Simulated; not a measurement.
# Formation energy of O_i in ZrO₂

An O interstitial, placed in a void with 6 neighbours (O_i) in ZrO₂ (P2₁/c), in a supercell of 96 atoms. The total energies were computed with r²SCAN. Zero on the horizontal axis is the valence edge.

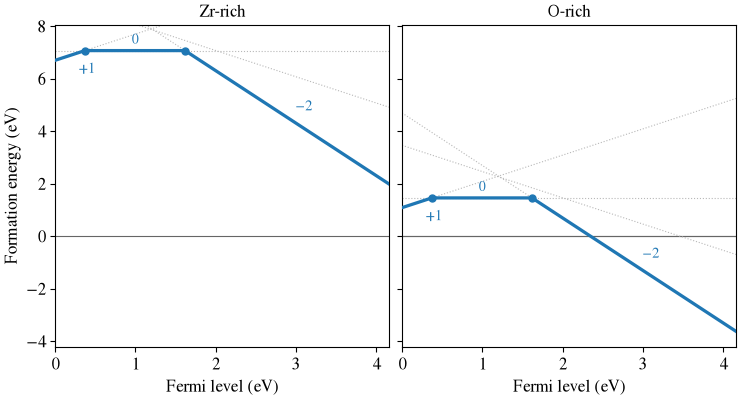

From the valence edge to the conduction edge the lowest charge state goes +1 → 0 → −2. The transition levels are ε(+1/0) = 0.37 eV and ε(0/−2) = 1.62 eV above the valence edge. −1 is never the lowest state: the defect goes from 0 straight to −2, which is called negative-U behaviour. Going from Zr-rich to O-rich conditions lowers all formation energies by 5.61 eV and leaves the transition levels where they are. Dotted lines continue the other charge states. Under O-rich conditions the energy falls below zero for some positions of the Fermi level, where the crystal would take up the defect by itself. Each limit is set by that element alone; where another compound of these elements is stable, the true range is narrower. Charge states from +1 to −2 were run. Only this site was run; in some charge states another one may be lower. The corrections for finite cell size reach 0.16 eV. The gap is 4.16 eV in r²SCAN, as a rule still less than the measured one.

Wall times in the study that this comes from, which may hold more runs than are used here, on shared hosts:

| run | level | formula | atoms | charge | k-mesh | cutoff | hardware | runs | wall time |
| --- | --- | --- | --- | --- | --- | --- | --- | --- | --- |
| cell relaxation | r2SCAN | ZrO2 | 12 | 0 | 6×6×5 | 500 eV | 1 × NVIDIA GB200 (shared by up to 2 runs) with 32 threads of Arm Neoverse V2 | 1 | 6.8 s |
| SCF | r2SCAN | ZrO2 | 12 | 0 | 6×6×5 | 500 eV | 1 × NVIDIA GB200 (shared by up to 2 runs) with 32 threads of Arm Neoverse V2 | 1 | 1.7 s |
| SCF | r2SCAN | ZrO2 | 96 | 0 | 1×1×1 | 500 eV | 1 × NVIDIA GB200 (shared by up to 2 runs) with 32 threads of Arm Neoverse V2 | 1 | 1.9 s |
| relaxation of atoms | r2SCAN | ZrO2 | 96 | 0 | 1×1×1 | 500 eV | 1 × NVIDIA GB200 (shared by up to 2 runs) with 32 threads of Arm Neoverse V2 | 2 | 3 to 6.1 s each |
| relaxation of atoms | r2SCAN | Zr32O65 | 97 | -2 to 0 | 1×1×1 | 500 eV | 1 × NVIDIA GB200 (shared by up to 2 runs) with 32 threads of Arm Neoverse V2 | 2 | 14 to 17 s each |
| relaxation of atoms | r2SCAN, spin-polarised | Zr32O65 | 97 | -2 to +1 | 1×1×1 | 500 eV | 1 × NVIDIA GB200 (shared by up to 2 runs) with 32 threads of Arm Neoverse V2 | 4 | 12 to 27 s each |
| relaxation of atoms and bands | r2SCAN | ZrO2 | 12 | 0 | 2×2×2 | 500 eV | 1 × NVIDIA GB200 (shared by up to 2 runs) with 32 threads of Arm Neoverse V2 | 1 | 5 s |
| SCF, from a saved state | r2SCAN | Zr32O65 | 97 | -2 to 0 | 2×2×2 | 500 eV | 1 × NVIDIA GB200 (shared by up to 2 runs) with 32 threads of Arm Neoverse V2 | 6 | 4.1 to 5.5 s each |
| SCF and fields at the nuclei, from a saved state | r2SCAN, spin-polarised | Zr32O65 | 97 | -2 to +1 | 2×2×2 | 500 eV | 1 × NVIDIA GB200 (shared by up to 2 runs) with 32 threads of Arm Neoverse V2 | 4 | 11 to 13 s each |
| SCF and bands | r2SCAN | ZrO2 | 12 | 0 | 4×4×4 | 500 eV | 1 × NVIDIA GB200 (shared by up to 2 runs) with 32 threads of Arm Neoverse V2 | 1 | 3.7 s |
| place-levels (post-processing) | r2SCAN | Zr32O65 | 97 | 0 | – | – | 32 threads of Arm Neoverse V2 | 1 | 0.61 s |

Each time is that of one step. Some steps read the files of earlier runs, which need not all be listed here.
